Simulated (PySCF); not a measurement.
# C6H6: electronic excitations at several levels of theory

Aim: compute the electronic excitations of C6H6 (`c1ccccc1`) at several levels, and see how far they spread and what each costs.

The runs use PySCF 2.14.0, with density-fitted response routines of our own; the level of theory stands in each step. All values are computed, except where a source is named. Atoms count from 0, in the outputs and in this text.

**Measured values to compare with.**

From NIST CCCBDB Release 22 (SRD 101), experimental dipoles, for the gas: dipole moment 0 D.

From NIST CCCBDB Release 22 (SRD 101), experimental polarizabilities, for the gas: polarisability 9.959 Å³.

From Loos, Lipparini, Boggio-Pasqua, Scemama, Jacquemin (2019), arXiv:1912.04173, literature columns, for the gas: excitation to 3B 1u(pi->pi*) 3.95 eV; excitation to 3E 1u(pi->pi*) 4.75 eV; excitation to 1B 2u(pi->pi*) 4.9 eV; excitation to 3B 2u(pi->pi*) 5.6 eV; excitation to 1B 1u(pi->pi*) 6.2 eV; excitation to 1E 1g(pi->3s) 6.33 eV; excitation to 1A 2u(pi->3p) 6.93 eV; excitation to 1E 2u(pi->3p) 6.95 eV.

The results are compared with them further down.

## Step 1: Starting geometry

12 atoms, charge 0, multiplicity 1; geometry from: MMFF94s. The atoms were then displaced at random by about 0.03 Å, so the start is not that level's minimum.

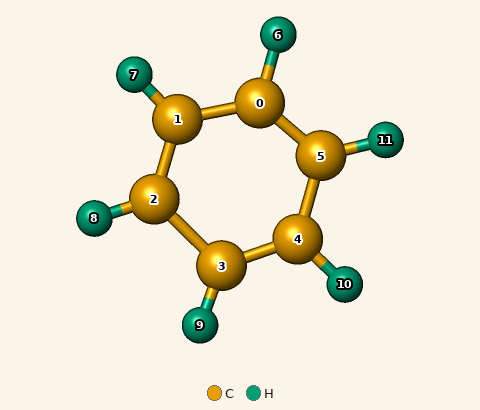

As it starts; carbon amber, hydrogen teal, atoms numbered.

## Step 2: Optimising the geometry at PBE0-D3(BJ)/def2-SVP

What the job is given:

```
{"job": {"xc": "PBE0", "basis": "def2-SVP", "d3": "d3bj", "grid": 1, "shake": 0.03, "kind": "geom"}, "charge": 0, "multiplicity": 1}
C     -0.736160     1.067270     0.045750
C     -1.405820    -0.129600    -0.064340
C     -0.651990    -1.266920    -0.117040
C      0.897080    -1.137170    -0.043790
C      1.380350     0.095980     0.026210
C      0.579670     1.274420     0.083930
H     -1.389920     2.029210     0.059820
H     -2.424440    -0.190060    -0.118110
H     -1.057640    -2.225400    -0.103990
H      1.410560    -2.042510    -0.029010
H      2.444220     0.197660     0.129430
H      1.069570     2.244360     0.182150
```

Launch:

```console
OMP_NUM_THREADS=1 python probes_run.py task.json out
```

The driver reads the jobs from task.json and runs them one after another.

Standard output:

```text
step   0  E = -231.77336959  max force = 0.136815
step   1  E = -231.79774875  max force = 0.033832
step   2  E = -231.80101882  max force = 0.039223
step   3  E = -231.81055751  max force = 0.013797
step   4  E = -231.81123827  max force = 0.010463
step   5  E = -231.81118810  max force = 0.006786
step   6  E = -231.81143856  max force = 0.003005
step   7  E = -231.81146064  max force = 0.001996
step   8  E = -231.81147693  max force = 0.000411
step   9  E = -231.81147231  max force = 0.000959
step  10  E = -231.81147706  max force = 0.000315
optimisation converged
```

It took 40 s on 1 thread of AMD EPYC 7B13, shared host; peak memory 0.47 GiB.

Along the way: (the energy doesn't fall at every step)

| step | energy from step 0 (eV) | largest force component (eV/Å) |
| --- | --- | --- |
| 0 | 0.0000 | 7.0353 |
| 1 | -0.6634 | 1.7397 |
| 2 | -0.7524 | 2.0169 |
| 3 | -1.0119 | 0.7095 |
| 4 | -1.0305 | 0.5380 |
| 5 | -1.0291 | 0.3490 |
| 6 | -1.0359 | 0.1545 |
| 7 | -1.0365 | 0.1026 |
| 8 | -1.0370 | 0.0211 |
| 9 | -1.0368 | 0.0493 |
| 10 | -1.0370 | 0.0162 |

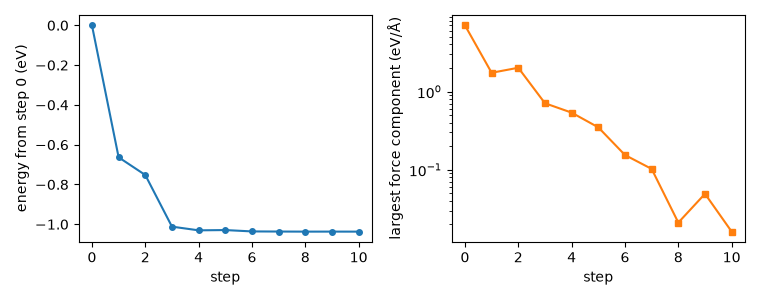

Energy and force, step by step.

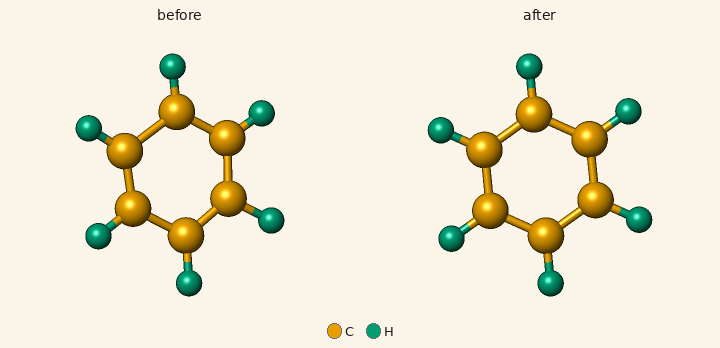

Before and after, at one scale.

Close pairs (by a distance rule), those that changed most:

| bond | before (Å) | after (Å) | change (Å) |
| --- | --- | --- | --- |
| C2–C3 | 1.556 | 1.395 | -0.162 |
| C1–H7 | 1.022 | 1.093 | +0.071 |
| C0–H6 | 1.163 | 1.093 | -0.070 |
| C3–C4 | 1.326 | 1.395 | +0.068 |
| C0–C5 | 1.333 | 1.395 | +0.062 |
| C2–H8 | 1.041 | 1.093 | +0.052 |
| C3–H9 | 1.041 | 1.093 | +0.052 |
| C4–C5 | 1.426 | 1.395 | -0.031 |

The final coordinates are the input of the step that follows.

| at the end point | value |
| --- | --- |
| point group (found at 0.08 Å tolerance) | D6h |
| rotational constants (GHz, main isotopes) | 5.698, 5.693, 2.848 |
| dipole moment (D) | 0.00 |

## Step 3: Excited states and response: CAM-B3LYP/def2-SVPD

What the job is given:

```
{"job": {"kind": "uv", "xc": "CAM-B3LYP", "basis": "def2-SVPD", "ip": true}, "charge": 0, "multiplicity": 1}
C     -0.770106     1.082646     0.393594
C     -1.338397    -0.188472     0.312847
C     -0.558724    -1.277430    -0.076461
C      0.789060    -1.096112    -0.385142
C      1.357879     0.174648    -0.304530
C      0.577947     1.263474     0.085018
H     -1.380571     1.936056     0.699039
H     -2.394502    -0.331073     0.554816
H     -1.004273    -2.273288    -0.139661
H      1.399366    -1.949687    -0.690422
H      2.414038     0.317274    -0.546476
H      1.023758     2.259210     0.148357
```

Level: TDDFT CAM-B3LYP/def2-SVPD, vertical, gas phase, core orbitals frozen in the response.

Standard output:

```text
coarse grid: 10240 points
cycle   1  E = -231.8806206825  dE =  1.027e+00  |g| = 2.464e-01  |ddm| = 3.092e+01
cycle   2  E = -231.8926093405  dE = -1.199e-02  |g| = 1.757e-01  |ddm| = 5.053e+00
cycle   3  E = -231.9007529878  dE = -8.144e-03  |g| = 2.746e-02  |ddm| = 1.406e+00
cycle   4  E = -231.9009721873  dE = -2.192e-04  |g| = 2.141e-03  |ddm| = 3.814e-01
cycle   5  E = -231.9009735590  dE = -1.372e-06  |g| = 3.085e-04  |ddm| = 8.826e-03
final grid: 99480 points
cycle   6  E = -231.9507864182  dE = -2.411e-05  |g| = 2.784e-03  |ddm| = 1.992e-01
cycle   7  E = -231.9507871108  dE = -6.926e-07  |g| = 2.407e-03  |ddm| = 3.478e-02
cycle   8  E = -231.9507886459  dE = -1.535e-06  |g| = 9.715e-05  |ddm| = 1.891e-02
cycle   9  E = -231.9507886485  dE = -2.573e-09  |g| = 5.538e-05  |ddm| = 1.090e-03
cycle  10  E = -231.9507886492  dE = -6.846e-10  |g| = 2.565e-05  |ddm| = 2.753e-04
converged SCF energy = -231.9507886492

Static polarisability (au): isotropic 67.112, principal 42.145 79.582 79.609

Singlet excitations
state   eV       nm        f      main configurations
  1   5.5034    225.3   0.00000   H->L 0.34, H-1->L+1 0.34, H->L+1 0.15
  2   6.2203    199.3   0.00000   H->L+1 0.34, H-1->L 0.34, H->L 0.15
  3   7.1811    172.7   0.61918   H-1->L 0.48, H->L+1 0.48
  4   7.1817    172.6   0.62003   H-1->L+1 0.48, H->L 0.48
  5   7.3106    169.6   0.00000   H->L+2 0.97
  6   7.3129    169.5   0.00000   H-1->L+2 0.97
  7   7.8278    158.4   0.09185   H->L+4 0.47, H-1->L+3 0.45
  8   7.9295    156.4   0.00000   H-2->L 0.49, H-3->L+1 0.43
  9   7.9744    155.5   0.00000   H->L+3 0.24, H-1->L+4 0.23, H-1->L+3 0.23
 10   7.9744    155.5   0.00000   H-1->L+3 0.24, H->L+4 0.23, H->L+3 0.23

Triplet excitations (Tamm-Dancoff, eV): 4.1160 4.8421 4.8423 5.2184
Vertical ionisation energy (delta-SCF) = 9.3394 eV
```

Wall time 27 s (1 thread of AMD EPYC 7B13, shared host); peak memory 0.71 GiB.

Frontier orbitals and where they lie:

| orbital | eV | atoms |
| --- | --- | --- |
| HOMO−3 | -11.18 | C1 13 %, C4 13 %, C3 13 % |
| HOMO−2 | -11.17 | C5 13 %, C2 13 %, C0 12 % |
| HOMO−1 | -8.54 | C0 24 %, C3 24 %, C1 15 % |
| HOMO | -8.53 | C5 23 %, C2 23 %, C4 16 % |
| LUMO | 0.82 | C1 21 %, C4 21 %, C3 14 % |
| LUMO+1 | 0.82 | C5 21 %, C2 21 %, C0 15 % |
| LUMO+2 | 1.76 | C4 9 %, C0 9 %, C3 9 % |

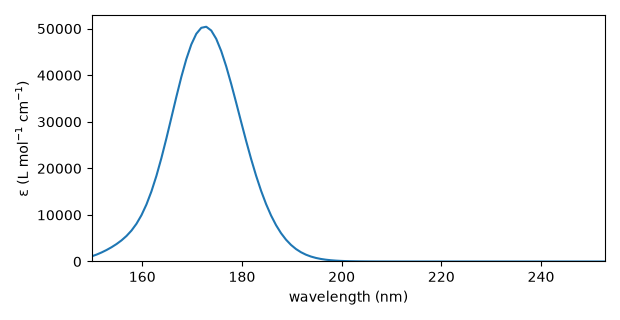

Absorption spectrum: each of the 10 states is a Gaussian band of 0.4 eV half-width at 1/e. Beyond the last state computed it falls off for lack of states.

Further results of this job:

| property | computed | measured |
| --- | --- | --- |
| dipole moment (D) | 0.00 | 0.00 |
| polarisability (Å³) | 9.94 | 9.96 |
| HOMO–LUMO gap (eV) | 9.36 | – |
| −ε(HOMO) (eV) | 8.53 | – |

Measured: gas; NIST CCCBDB Release 22 (SRD 101), experimental dipoles; gas; NIST CCCBDB Release 22 (SRD 101), experimental polarizabilities.

Measured excitation energies, for comparison:

| state | eV | kind |
| --- | --- | --- |
| 3B_1u(pi->pi*) | 3.95 | band maximum or as reported |
| 3E_1u(pi->pi*) | 4.75 | band maximum or as reported |
| 1B_2u(pi->pi*) | 4.90 | band maximum or as reported |
| 3B_2u(pi->pi*) | 5.60 | band maximum or as reported |
| 1B_1u(pi->pi*) | 6.20 | band maximum or as reported |
| 1E_1g(pi->3s) | 6.33 | band maximum or as reported |
| 1A_2u(pi->3p) | 6.93 | band maximum or as reported |
| 1E_2u(pi->3p) | 6.95 | band maximum or as reported |

Sources: gas; Loos, Lipparini, Boggio-Pasqua, Scemama, Jacquemin (2019), arXiv:1912.04173, literature columns.

## Step 4: Excited states and response: wB97X-D/def2-SVPD

The job, as its differences from that of step 3:

```diff
@@ -1,2 +1,2 @@
-{"job": {"kind": "uv", "xc": "CAM-B3LYP", "basis": "def2-SVPD", "ip": true}, "charge": 0, "multiplicity": 1}
+{"job": {"kind": "uv", "xc": "wB97X-D", "basis": "def2-SVPD", "ip": true}, "charge": 0, "multiplicity": 1}
 C     -0.770106     1.082646     0.393594
```

Level: TDDFT wB97X-D/def2-SVPD, vertical, gas phase, core orbitals frozen in the response.

Standard output:

```text
coarse grid: 10240 points
cycle   1  E = -231.9486371939  dE =  1.085e+00  |g| = 2.251e-01  |ddm| = 2.277e+01
cycle   2  E = -231.9621719884  dE = -1.353e-02  |g| = 1.292e-01  |ddm| = 2.691e+00
cycle   3  E = -231.9664295136  dE = -4.258e-03  |g| = 2.892e-02  |ddm| = 1.012e+00
cycle   4  E = -231.9666905248  dE = -2.610e-04  |g| = 1.803e-03  |ddm| = 3.050e-01
cycle   5  E = -231.9666924946  dE = -1.970e-06  |g| = 5.038e-04  |ddm| = 5.824e-02
final grid: 99480 points
cycle   6  E = -232.0044215489  dE = -5.547e-05  |g| = 1.893e-03  |ddm| = 2.824e-01
cycle   7  E = -232.0044227294  dE = -1.181e-06  |g| = 8.060e-04  |ddm| = 4.688e-02
cycle   8  E = -232.0044228607  dE = -1.313e-07  |g| = 3.977e-04  |ddm| = 1.343e-02
cycle   9  E = -232.0044229054  dE = -4.467e-08  |g| = 6.603e-05  |ddm| = 3.174e-03
cycle  10  E = -232.0044229067  dE = -1.333e-09  |g| = 2.267e-05  |ddm| = 5.732e-04
cycle  11  E = -232.0044229069  dE = -1.916e-10  |g| = 7.844e-06  |ddm| = 3.522e-04
converged SCF energy = -232.0044229069

Static polarisability (au): isotropic 67.361, principal 42.935 79.560 79.589

Singlet excitations
state   eV       nm        f      main configurations
  1   5.5118    224.9   0.00000   H->L 0.32, H-1->L+1 0.32, H->L+1 0.18
  2   6.2456    198.5   0.00000   H->L+1 0.32, H-1->L 0.31, H->L 0.18
  3   7.1989    172.2   0.62340   H-1->L 0.45, H->L+1 0.45
  4   7.1996    172.2   0.62398   H-1->L+1 0.45, H->L 0.45
  5   7.6227    162.7   0.00000   H->L+2 0.95
  6   7.6251    162.6   0.00000   H-1->L+2 0.95
  7   7.8966    157.0   0.00000   H-2->L 0.46, H-3->L+1 0.40
  8   7.9815    155.3   0.02006   H-2->L+1 0.52, H-3->L 0.33
  9   7.9996    155.0   0.00005   H-3->L+1 0.51, H-2->L 0.42
 10   8.0006    155.0   0.00020   H-3->L 0.56, H-2->L+1 0.38

Triplet excitations (Tamm-Dancoff, eV): 4.2314 4.8955 4.8956 5.2673
Vertical ionisation energy (delta-SCF) = 9.3190 eV
```

It took 41 s on 1 thread of AMD EPYC 7B13, shared host; peak memory 0.75 GiB.

Key values: HOMO -9.10 eV, LUMO 1.48 eV; lowest singlet 5.51 eV.

## Step 5: Ultraviolet spectrum: LC-wPBE/def2-SVPD

The job, as its differences from that of step 4:

```diff
@@ -1,2 +1,2 @@
-{"job": {"kind": "uv", "xc": "wB97X-D", "basis": "def2-SVPD", "ip": true}, "charge": 0, "multiplicity": 1}
+{"job": {"kind": "uv", "xc": "LC-wPBE", "basis": "def2-SVPD", "ip": true}, "charge": 0, "multiplicity": 1}
 C     -0.770106     1.082646     0.393594
```

Level: TDDFT LC-wPBE/def2-SVPD, vertical, gas phase, core orbitals frozen in the response.

Standard output:

```text
coarse grid: 10240 points
cycle   1  E = -231.8559353023  dE =  1.238e+00  |g| = 2.188e-01  |ddm| = 2.299e+01
cycle   2  E = -231.8738241287  dE = -1.789e-02  |g| = 7.224e-02  |ddm| = 2.690e+00
cycle   3  E = -231.8751780825  dE = -1.354e-03  |g| = 3.581e-02  |ddm| = 4.703e-01
cycle   4  E = -231.8755248606  dE = -3.468e-04  |g| = 1.687e-03  |ddm| = 3.936e-01
cycle   5  E = -231.8755264900  dE = -1.629e-06  |g| = 3.780e-04  |ddm| = 3.767e-02
final grid: 99480 points
cycle   6  E = -231.9181277670  dE = -1.804e-05  |g| = 2.975e-03  |ddm| = 2.522e-01
cycle   7  E = -231.9181293012  dE = -1.534e-06  |g| = 1.980e-03  |ddm| = 6.815e-02
cycle   8  E = -231.9181303151  dE = -1.014e-06  |g| = 1.072e-04  |ddm| = 1.034e-02
cycle   9  E = -231.9181303204  dE = -5.291e-09  |g| = 2.959e-05  |ddm| = 3.602e-03
cycle  10  E = -231.9181303208  dE = -3.641e-10  |g| = 1.163e-05  |ddm| = 4.210e-04
converged SCF energy = -231.9181303208

Static polarisability (au): isotropic 65.603, principal 41.452 77.665 77.691

Singlet excitations
state   eV       nm        f      main configurations
  1   5.5489    223.4   0.00000   H->L 0.34, H-1->L+1 0.34, H->L+1 0.16
  2   6.3523    195.2   0.00000   H->L+1 0.34, H-1->L 0.33, H->L 0.16
  3   7.3129    169.5   0.63017   H-1->L 0.48, H->L+1 0.48
  4   7.3135    169.5   0.63099   H-1->L+1 0.48, H->L 0.48
  5   8.0496    154.0   0.00000   H->L+2 0.92
  6   8.0519    154.0   0.00000   H-1->L+2 0.92
  7   8.0784    153.5   0.00000   H-2->L 0.48, H-3->L+1 0.42
  8   8.1259    152.6   0.01461   H-2->L+1 0.49, H-3->L 0.43
  9   8.1894    151.4   0.00001   H-3->L 0.43, H-2->L+1 0.39
 10   8.1895    151.4   0.00001   H-3->L+1 0.44, H-2->L 0.38, H-3->L 0.08

Triplet excitations (Tamm-Dancoff, eV): 3.9601 4.8897 4.8900 5.2705
Vertical ionisation energy (delta-SCF) = 9.4188 eV
```

Wall time 63 s (1 thread of AMD EPYC 7B13, shared host); peak memory 0.66 GiB.

This run: HOMO -9.85 eV, LUMO 1.86 eV; lowest singlet 5.55 eV.

[end of part 1 of 2]
